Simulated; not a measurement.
NbAs2: Wannier-function calculation

- system: NbAs2 (C2/m, 6 atoms in the cell)
- method: maximally localised Wannier functions of PBE bands, plane waves, PAW, no spin polarisation

The structure derives from an entry of the Crystallography Open Database. The geometry comes from this level: r2SCAN. It belongs to a series of runs on one base structure; here: all s p, disentangled.

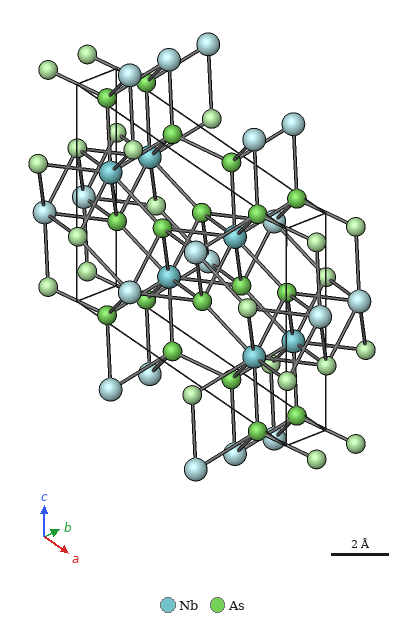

Fig. 1: The input geometry (ball-and-stick view of the cell 2 times as large as that of the calculation, set on its symmetry axes, seen slightly off an axis; neighbours outside the cell are drawn fainter).

Key numbers:

| quantity | value |
| --- | --- |
| outcome | converged |
| space group (tolerance 0.01 Å) | C2/m (12) |
| electrons treated | 86 |
| free energy | −28532.3295 eV |
| total spread of the Wannier functions | 43.395 Å² |
| Fermi energy | 14.402 eV |
| band gap | none (metallic) |
| hardware | 2 threads of AMD EPYC (Zen 3), 144 GiB of memory available, shared host |
| wall time | 76 s (CPU time 2.4 min) |
| peak memory | 1.2 GiB |

Input file:
```yaml
crystal:
  lattice:
    - [4.686983256, -1.7089677038, -0.0069353076]
    - [4.686983256, 1.7089677038, -0.0069353076]
    - [-3.8492513961, 0.0, 6.8288687185]
  atoms:
    - { symbol: Nb, position: [0.8241905297, 0.8608571964, 0.3034201964] }
    - { symbol: Nb, position: [0.1391428036, 0.1758094703, 0.6965798036] }
    - { symbol: As, position: [0.1222201329, 0.1588867995, 0.0287382004] }
    - { symbol: As, position: [0.8411132005, 0.8777798671, 0.9712617996] }
    - { symbol: As, position: [0.5764049111, 0.6130715778, 0.3949048702] }
    - { symbol: As, position: [0.3869284222, 0.4235950889, 0.6050951298] }
kpoints:
  mp_grid: { grid: [6, 6, 4] }
  band_path:
    path:
      - [[0.0, 0.0, 0.0], [-0.2938703742831, 0.2938703742831, -8.1903739484e-23]]
      - [[-0.7061296257169, -0.2938703742831, -1.527843297921e-16], [-0.5, -0.5, -1.527843297921e-16], [0.0, 0.0, 0.0], [-0.5, -0.5, 0.5], [-0.7319573649883, -0.2680426350117, 0.5]]
      - [[-0.2680426350117, 0.2680426350117, 0.5], [-3.469232625708e-20, -3.469232625708e-20, 0.5], [0.0, 0.0, 0.0]]
      - [[-0.5, -2.997548890359e-18, 0.5], [0.0, 0.0, 0.0], [-0.5, 3.145630617094e-18, -7.639216489606e-17]]
    npoints: 10
hamiltonian:
  xc: pbe
scf:
  occupations: { method: fermi_dirac, width: 0.02 }
  n_extra_bands: 24
output:
  forces: false
  stress: false
  eigenvalues: true
  wannier:
    kmesh: [6, 6, 4]
    projections:
      - { species: As, l: s, shell: 4 }
      - { species: As, l: p, shell: 4 }
      - { species: Nb, l: s, shell: 5 }
      - { species: Nb, l: p, shell: 5 }
    minimise: true
    write_hr: true
    conv_tol: 1.0e-08
    max_iter: 3000
    disentanglement: { window: [-11.54, 30.46], frozen_window: [6.46, 15.96] }
  write_density: true
  write_potential: true
  elf: true
  volumetric_format: npy
```

File wannier.win:
```
! dft wannier90 interface
! projections by site (counted from 0) and shell: 2 4S, 3 4S, 4 4S, 5 4S, 2 4P, 3 4P, 4 4P, 5 4P, 0 5S, 1 5S, 0 5P, 1 5P
! states of the run's bands (counted from 1): 1-73
num_bands = 73
num_wann  = 24
num_iter  = 2000
conv_tol = 1e-8
conv_window = 5
dis_win_min = -11.54
dis_win_max = 30.46
dis_froz_min = 6.46
dis_froz_max = 15.96
dis_num_iter = 10000
guiding_centres = true
shell_list = 1 2 4 3
write_hr = true

begin unit_cell_cart
Ang
              4.686983256            -1.7089677038            -0.0069353076
              4.686983256             1.7089677038            -0.0069353076
            -3.8492513961                      0.0             6.8288687185
end unit_cell_cart

begin atoms_frac
Nb        0.8241905297166667       0.8608571963833334             0.3034201964
Nb       0.13914280361666667      0.17580947028333332             0.6965798036
As       0.12222013286666664      0.15888679953333332             0.0287382004
As        0.8411132004666666       0.8777798671333333             0.9712617996
As        0.5764049111166667       0.6130715777833333             0.3949048702
As        0.3869284222166667      0.42359508888333336             0.6050951298
end atoms_frac

mp_grid = 6 6 4
```

Command:
```bash
dft run input.yaml --threads 2 --pin off --max-ram 20275MiB --backend cpu --events-out ev --progress --plain --runs-dir out
```

Output:
```
Nb: the file doesn't list 5p, so it is added from the neutral free atom; the dataset's partial waves leave at most 1.2e-3 of an orbital's norm unspanned inside its sphere
scf.n_extra_bands = 24 over 43 filled bands (N_el = 86.0): the run solves 67 bands
Engine: dft, x86_64-unknown-linux-gnu
Pseudopotentials: kind: paw
Pseudopotential: Nb, paw, valence charge 13, recommended cutoff 420 eV (normal), Nb.paw
Pseudopotential: As, paw, valence charge 15, recommended cutoff 420 eV (normal), As.paw
Functional definition: PBE
  parameter kappa = 0.804
  parameter beta = 0.06672455060314922
  exchange = pbe_x(kappa = kappa, mu = beta*pi^2/3)
  correlation = pbe_c(beta = beta)
Crystal: 6 atoms, lattice volume = 109.306 Å³
Basis set: ecut = 420 eV, 2153 PW (Γ)
Bands: 67, of which v1, the nominal top of the filled ones, is band 43 counted from 1 (42 counted from 0)
Symmetry: 4 space group operations
Space group: C2/m (ITA 12), of the structure as read, at distance tolerance 4.8e-5 Å
k-points: 47 of 144
Non-local potential: Nb, projectors of the file, l = 0: 3, l = 1: 2, l = 2: 2, l = 3: 1
Non-local potential: As, projectors of the file, l = 0: 2, l = 1: 2, l = 2: 3, l = 3: 1
PAW form: soft (Blöchl's): semilocal exchange-correlation on the pseudo side does not see the compensation charge
PAW one-centre angular grid: Nb, 590 points (default); XC on 64 Gauss nodes
PAW one-centre angular grid: As, 590 points (default); XC on 64 Gauss nodes
Initial density: superposition of atomic densities (neutral atoms: chi_scale 0, normalization atom), corrected by the library's trained network
Initial wavefunctions: pseudopotential atomic-orbital guess
Functional: x = pbe(κ = 0.804, μ = 0.2195149727645171), c = pbe(β = 0.06672455060314922)
SCF iter   1: F=—  HF=-28532.323848 eV  |F-HF|=—  |Δ(HF+E_count)|=         —  Δρ=4.83e-3  dr2=1.20e-2  ethr=1.77e-3  ⟨swp⟩=6.0  Hψ=13240  notcnv=0  defer=104
preconditioner: auto → Resta (q_TF=auto, 2.621 Å⁻¹)  ε∞=3.6  [insulator: Δε(μ)=0.111 eV  Ē_g=12.030 eV  σ=0.020 eV  W_gap=0.85  n_scr=30 (ndim 8)  ℏωp=19.5 eV  f_vac=0.000  D(μ)=0.71/eV (n_scr^D=2)  ε∞_Penn≈3.6]
SCF iter   2: F=—  HF=-28532.327231 eV  |F-HF|=—  |Δ(HF+E_count)|=   3.38e-3  Δρ=2.75e-3  dr2=3.90e-3  ethr=1.40e-5  ⟨swp⟩=2.0  Hψ=3972  notcnv=0  defer=818
SCF iter   3: F=—  HF=-28532.329490 eV  |F-HF|=—  |Δ(HF+E_count)|=   2.26e-3  Δρ=2.69e-4  dr2=7.46e-5  ethr=4.54e-6  ⟨swp⟩=3.0  Hψ=4604  notcnv=0  defer=818
SCF iter   4: F=—  HF=-28532.329482 eV  |F-HF|=—  |Δ(HF+E_count)|=   7.48e-6  Δρ=1.37e-4  dr2=1.44e-5  ethr=8.68e-8  ⟨swp⟩=2.0  Hψ=4256  notcnv=0  defer=818
SCF iter   5: F=—  HF=-28532.329488 eV  |F-HF|=—  |Δ(HF+E_count)|=   5.88e-6  Δρ=2.68e-5  dr2=6.21e-7  ethr=1.68e-8  ⟨swp⟩=2.0  Hψ=4256  notcnv=0  defer=818
SCF iter   6: F=-28532.329488 eV  HF=-28532.329488 eV  |F-HF|=4.47e-8  |Δ(HF+E_count)|=   2.71e-7  Δρ=6.63e-6  dr2=5.07e-8  ethr=1.16e-10  ⟨swp⟩=8.8  Hψ=14135  notcnv=0
SCF 1 converged in 6 iterations: F = -28532.329488 eV  dr2 = 5.07e-8
  greatest PAW one-centre occupation: 0.999 electrons in one spin orbital (limit 2), on the As atom at site 3 (counted from 0), in its partial waves of l = 2
NSCF: frozen V_eff on 94 k-points
NSCF: frozen V_eff on 49 k-points
the Wannier pass solved 49 of the 144 points of its mesh, and has the states at the others by symmetry: states obtained by the crystal's operations at points that were solved too leave a residual of 3.55e-13 eV (read by the count's bands and the next), within 1.67e-5 eV
NSCF: frozen V_eff on 49 k-points
the Wannier pass solved 49 of the 144 points of its mesh, and has the states at the others by symmetry: states obtained by the crystal's operations at points that were solved too leave a residual of 4.43e-13 eV (read by the count's bands and the next), within 1.67e-5 eV
SCF converged after 6 iterations
Free energy (F): -28532.329488 eV
Harris-Foulkes:  -28532.329488 eV  (|F-HF|=4.47e-8)
Internal energy: -28532.328426 eV  (E = F + TS)
E sigma→0 (E₀):  -28532.328957 eV
Entropy (-TS):   -0.001061 eV (-0.177 meV/atom)
Fermi energy:    14.401941 eV
--- Per-component energies (eV) ---
  E_band       = -916.367371
  E_kinetic    = 1204.310858
  E_local      = -7433.507460  (includes V_loc(G=0)·N_el)
  E_nonlocal   = -2442.332864
  E_hartree    = 3895.550168
  E_xc         = -670.658163
  E_vxc        = -746.931138  (∫ρ·V_xc dr)
  E_paw        = -13488.972155  (= ΣΔE_a)
  E_vpaw       = 710.998306  (= ΣTr[D̂ρ^β])
  E_aug_tail   = 0.000047  (compensation charges beyond the density's cutoff)
  E_ewald      = -9596.718857
  E_smearing   = -0.001061  (= −TS)
  E_closure    = -0.000000  (closes the sum)
  Σ components = -28532.329488   (vs F -28532.329488, Δ=0.00e0)
--- Band table (eV; the first three rows and the last of 47) ---
  k-point 0: bands = ["-40.5520", "-40.5247", "-21.2027", "-21.1439", "-21.1385", "-21.1218", "-21.0928", "-21.0619", "-21.0471", "-21.0469", "-21.0397", "-21.0169", "-20.9162", "-20.9042", "-20.9006", "-20.8985", "-20.8850", "-20.8755", "-20.8742", "-20.8739", "-20.8674", "-20.8530", "-16.7907", "-16.6754", "-16.6469", "-16.5789", "-16.5506", "-16.4774", "0.7225", "2.5596", "4.3747", "5.9215", "8.5616", "9.3895", "9.8205", "11.8370", "12.4522", "12.5608", "12.6415", "12.6765", "13.3645", "13.5296", "14.2089", "15.1850", "15.5610", "16.2794", "17.1943", "17.4247", "17.9062", "18.0512", "19.0179", "19.4615", "19.4877", "19.6540", "20.4953", "21.1167", "21.7472", "21.9613", "24.0096", "25.0766", "25.3129", "25.6348", "25.7998", "26.3152", "26.4602", "27.2487", "27.6704"]
  k-point 1: bands = ["-40.5519", "-40.5249", "-21.2027", "-21.1439", "-21.1385", "-21.1218", "-21.0928", "-21.0620", "-21.0472", "-21.0469", "-21.0397", "-21.0168", "-20.9161", "-20.9042", "-20.9006", "-20.8985", "-20.8850", "-20.8755", "-20.8742", "-20.8739", "-20.8674", "-20.8530", "-16.7822", "-16.6800", "-16.6455", "-16.5801", "-16.5493", "-16.4830", "0.8814", "2.2044", "4.5342", "5.9328", "8.7306", "9.6521", "9.8216", "11.7574", "11.9602", "12.3206", "12.7421", "12.7951", "13.5672", "13.5923", "13.7944", "15.2551", "15.8733", "15.9820", "17.1510", "17.1570", "17.8971", "18.1137", "19.0345", "19.3346", "19.8014", "19.8207", "20.5928", "21.1561", "21.9441", "22.8152", "23.9520", "24.5036", "24.7106", "25.5902", "25.8342", "26.4838", "27.1682", "27.6077", "27.9232"]
  k-point 2: bands = ["-40.5517", "-40.5250", "-21.2027", "-21.1439", "-21.1385", "-21.1219", "-21.0928", "-21.0620", "-21.0472", "-21.0470", "-21.0397", "-21.0168", "-20.9161", "-20.9042", "-20.9006", "-20.8985", "-20.8850", "-20.8756", "-20.8742", "-20.8738", "-20.8674", "-20.8530", "-16.7726", "-16.6855", "-16.6441", "-16.5813", "-16.5482", "-16.4888", "1.1497", "1.7778", "4.6512", "5.9401", "9.0721", "9.5066", "10.2953", "10.9704", "12.3163", "12.4012", "12.4601", "12.6724", "13.1299", "13.9176", "14.2017", "14.4291", "16.3986", "16.5219", "16.5656", "17.0972", "17.5743", "18.0859", "19.1085", "19.1133", "19.8907", "20.1583", "20.8665", "21.4135", "22.7109", "22.8449", "24.3062", "24.3857", "24.4249", "25.1603", "25.2556", "25.9676", "27.7251", "28.1190", "28.7235"]
  k-point 46: bands = ["-40.5516", "-40.5248", "-21.2107", "-21.1777", "-21.1122", "-21.1037", "-21.0827", "-21.0754", "-21.0512", "-21.0435", "-21.0295", "-21.0246", "-20.9132", "-20.9061", "-20.9015", "-20.8984", "-20.8842", "-20.8780", "-20.8758", "-20.8749", "-20.8627", "-20.8523", "-16.7886", "-16.6981", "-16.6419", "-16.5824", "-16.5509", "-16.4788", "2.3396", "2.3832", "3.5077", "3.7744", "8.8651", "9.0416", "12.0543", "12.5103", "12.5387", "12.6219", "12.7627", "13.5161", "13.6780", "13.7518", "14.4648", "14.9328", "15.5879", "15.8087", "16.3665", "17.3059", "17.3831", "17.4856", "18.1643", "18.7155", "19.1181", "19.1780", "20.5283", "20.8138", "22.5518", "22.9978", "24.6175", "24.9148", "25.3270", "25.5345", "25.8020", "26.4240", "27.5530", "27.6888", "27.8059"]
Wannier search: line search 1 of at most 3000: gauge-dependent spread (as the search counts it) 206.1100579 Å², largest recent change 9.9e0 Å² and fall left 7.3e2 Å² against conv_tol 1.0e-8 Å², 0 stops escaped
```

File v_z.tsv:
```
# z_ang	v_es[eV]	v_tot[eV]
# format = dft-planar-average/11
# xc	pbe
# density_cutoff_ev	1680
# datasets	Nb=:simpson_from_first_knot:soft	As=:simpson_from_first_knot:soft
# lattice	4.686983256	-1.708967704	-0.006935308
# lattice	4.686983256	1.708967704	-0.006935308
# lattice	-3.849251396	0.000000000	6.828868718
# sites	6
# site	41	6.729849863	0.062662149	2.060330363
# site	41	-1.205134747	0.062662149	4.754667740
# site	33	1.206922927	0.062662149	0.194299835
# site	33	4.317792189	0.062662149	6.620698269
# site	33	4.054968264	0.062662149	2.688504130
# site	33	1.469746852	0.062662149	4.126493974
0.000000	1.049067e1	-1.700534e0
0.145167	1.043323e1	-1.682508e0
0.290334	1.032242e1	-1.577811e0
0.435501	1.031334e1	-1.267094e0
0.580668	1.056679e1	-6.322749e-1
0.725835	1.112045e1	3.429439e-1
0.871002	1.184298e1	1.494622e0
1.016169	1.254779e1	2.580504e0
1.161336	1.309418e1	3.410687e0
1.306503	1.321725e1	3.656337e0
1.451670	1.260431e1	2.955754e0
1.596837	1.126878e1	1.334314e0
1.742004	9.472431e0	-8.932493e-1
1.887171	7.444246e0	-3.427565e0
2.032338	5.333838e0	-6.058247e0
2.177505	3.414676e0	-8.455115e0
2.322672	2.114987e0	-1.015118e1
2.467839	1.754595e0	-1.082525e1
2.613006	2.370499e0	-1.041498e1
2.758173	3.747042e0	-9.087471e0
2.903340	5.541270e0	-7.172925e0
3.048507	7.382464e0	-5.072100e0
3.193674	8.945021e0	-3.170903e0
3.338840	1.001126e1	-1.754745e0
3.484007	1.052768e1	-9.350266e-1
3.629174	1.055531e1	-6.962528e-1
3.774341	1.032093e1	-8.266583e-1
3.919508	1.018534e1	-9.360360e-1
4.064675	1.032093e1	-8.266583e-1
4.209842	1.055531e1	-6.962528e-1
4.355009	1.052768e1	-9.350266e-1
4.500176	1.001126e1	-1.754745e0
4.645343	8.945021e0	-3.170903e0
4.790510	7.382464e0	-5.072100e0
4.935677	5.541270e0	-7.172925e0
5.080844	3.747042e0	-9.087471e0
5.226011	2.370499e0	-1.041498e1
5.371178	1.754595e0	-1.082525e1
5.516345	2.114987e0	-1.015118e1
5.661512	3.414676e0	-8.455115e0
5.806679	5.333838e0	-6.058247e0
5.951846	7.444246e0	-3.427565e0
6.097013	9.472431e0	-8.932493e-1
6.242180	1.126878e1	1.334314e0
6.387347	1.260431e1	2.955754e0
6.532514	1.321725e1	3.656337e0
6.677681	1.309418e1	3.410687e0
6.822848	1.254779e1	2.580504e0
6.968015	1.184298e1	1.494622e0
7.113182	1.112045e1	3.429439e-1
7.258349	1.056679e1	-6.322749e-1
7.403516	1.031334e1	-1.267094e0
7.548683	1.032242e1	-1.577811e0
7.693850	1.043323e1	-1.682508e0
```

File wannier.spreads.toml:
```
omega_i_ang2 = 36.393384731919184
omega_d_ang2 = 0.051332294934653334
omega_od_ang2 = 6.949993152022681
omega_total_ang2 = 43.394710178876515
least_projectability = 3.1498109783891217e-7
b_vectors_match_mmn = true
n_iter = 37
converged = true
rejected_fitted_steps = 1
dis_converged = true
dis_n_iter = 953
dis_n_moved = 0
dis_level_miss = 0.00432976453549702

[[wannier]]
r = [4.109516789654986, 0.06266215551709524, 7.2021962277565965]
spread = 1.501247585657211

[[wannier]]
r = [1.4152035223300625, 0.06266190139234343, -0.3871962052724992]
spread = 1.5012489196246848

[[wannier]]
r = [4.62207245589255, 0.06266259786947942, 2.395425605453026]
spread = 1.5477071990857532

[[wannier]]
r = [0.9026470436943244, 0.06266176154413954, 4.419575205346891]
spread = 1.5477121896695074

[[wannier]]
r = [8.14350118220403, 0.06266219998632053, 4.722921251278393]
spread = 1.692248920588142

[[wannier]]
r = [2.068198198223746, 1.7716297565660704, 2.085139751192208]
spread = 1.6922531904436902

[[wannier]]
r = [4.770599566787113, 0.06266278653133675, 6.524668833076826]
spread = 1.7018182341632837

[[wannier]]
r = [0.7541146718264372, 0.06266187486884796, 0.29032379534425484]
spread = 1.7018234308758482

[[wannier]]
r = [-1.1407810850480709, 0.11904602821734249, 4.778164136036019]
spread = 1.7391718416773898

[[wannier]]
r = [-1.140781195787501, 3.4242136508144267, 4.778164410701951]
spread = 1.7391727535513226

[[wannier]]
r = [6.665491820603591, 0.006275943292660087, 2.036836745948899]
spread = 1.7391786148337687

[[wannier]]
r = [6.665492378312315, 0.1190485346132658, 2.0368348860672287]
spread = 1.739183656819442

[[wannier]]
r = [-1.3057123201601308, 0.06266213725296156, 4.721813692704668]
spread = 1.7851513435521902

[[wannier]]
r = [-2.54353776433997, 0.0626621551738364, 2.1070546165850597]
spread = 1.7851603390175619

[[wannier]]
r = [1.492770646233072, 0.0626664635072239, 3.4649377105436696]
spread = 1.787658905738292

[[wannier]]
r = [4.031925679079467, 0.06265430974024197, 3.3500820005907985]
spread = 1.7876775941793603

[[wannier]]
r = [1.917620147883052, 0.6075500285028127, 4.231702566035079]
spread = 1.9131119287395215

[[wannier]]
r = [1.9176177053938106, -0.4822298172352922, 4.231695733163494]
spread = 1.9131134323325405

[[wannier]]
r = [3.6070821038610705, -0.4822273657928392, 2.5832901134597956]
spread = 1.9131342953750767

[[wannier]]
r = [3.607086798847408, 0.6075592528517914, 2.583302385846942]
spread = 1.9131370025744587

[[wannier]]
r = [1.4704622982647992, -0.6225303604845656, 0.7899429399388919]
spread = 2.1884484036531324

[[wannier]]
r = [1.4704615825451846, 0.7478551600116073, 0.7899420102262282]
spread = 2.188448956561458

[[wannier]]
r = [4.054247794828204, 0.7478562082266499, 6.025056209185729]
spread = 2.1884504437616883

[[wannier]]
r = [4.05424920790725, -0.6225326306980385, 6.025057116547452]
spread = 2.1884509964031196

[[curvature_check]]
after_line_search = 37
omega_tilde_before_ang2 = 7.001325446957334
krylov_steps = 39
lowest_ritz_value_ang2 = 0.15776512422552944
residual_ang2 = 2.2060978740033725e-9
settled = true
outcome = "no-negative-curvature"
```

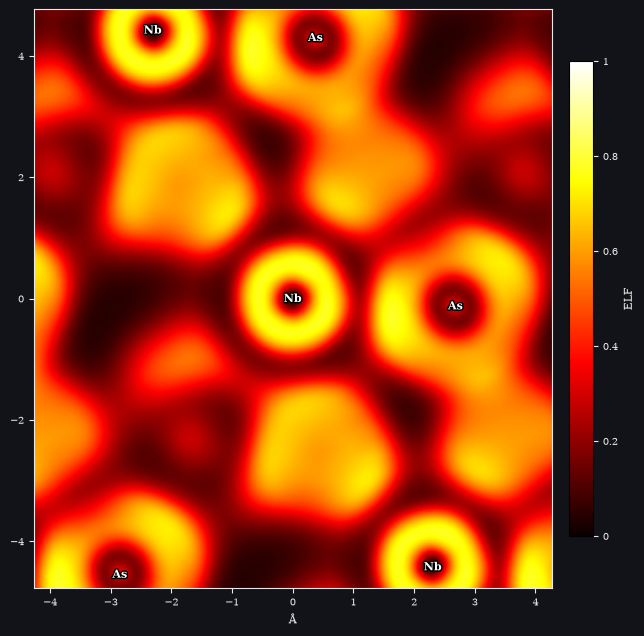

Fig. 2: ELF on the (110) plane of the conventional cell. Atoms in the plane: Nb and As. Nb–As (2.69 Å): the ELF is about 0.55 at the midpoint. Nb–As (2.69 Å): the ELF is about 0.55 at the midpoint. The strong features right at Nb lie inside the PAW spheres (semicore, d or f shells) and say nothing about bonding. Core electrons are frozen (PAW), so the fields are smoothed inside the atomic spheres.
